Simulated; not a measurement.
# Band structure of CsPbBr₃

CsPbBr₃ in the cubic space group Pm3̄m, with a = 5.870 Å. These bands were taken from a PBEsol calculation by the program (a plane-wave cutoff of 420 eV and 6 × 6 × 6 k-points). Dots are the computed points. Zero is the top of the valence band.

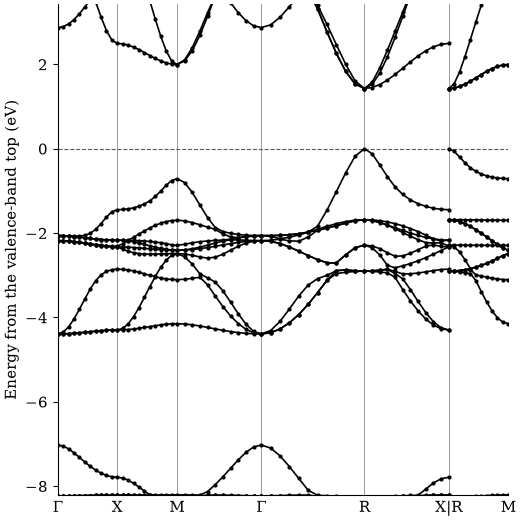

Both band edges lie at R on this path. The gap is 1.43 eV and direct on this path, to within 0.01 eV. The top valence bands (9 of them) reach down to −4.4 eV. PBEsol as a rule gives too small a gap, so the measured one is probably larger. No spin–orbit coupling is included, which for Pb changes the bands noticeably.

```
point  highest filled (eV)  lowest empty (eV)  difference (eV)
    Γ                −2.06               2.87             4.93
    X                −1.45               2.50             3.94
    M                −0.71               2.00             2.71
    R                 0.00               1.43             1.43
```

Run time: 5.3 s on 4 threads of AMD EPYC 9R14 (Zen 4), shared host (SCF, bands and DOS, PBEsol, CsPbBr3, 5 atoms, k-mesh 6×6×6, cutoff 420 eV, dense mesh 8×8×8).
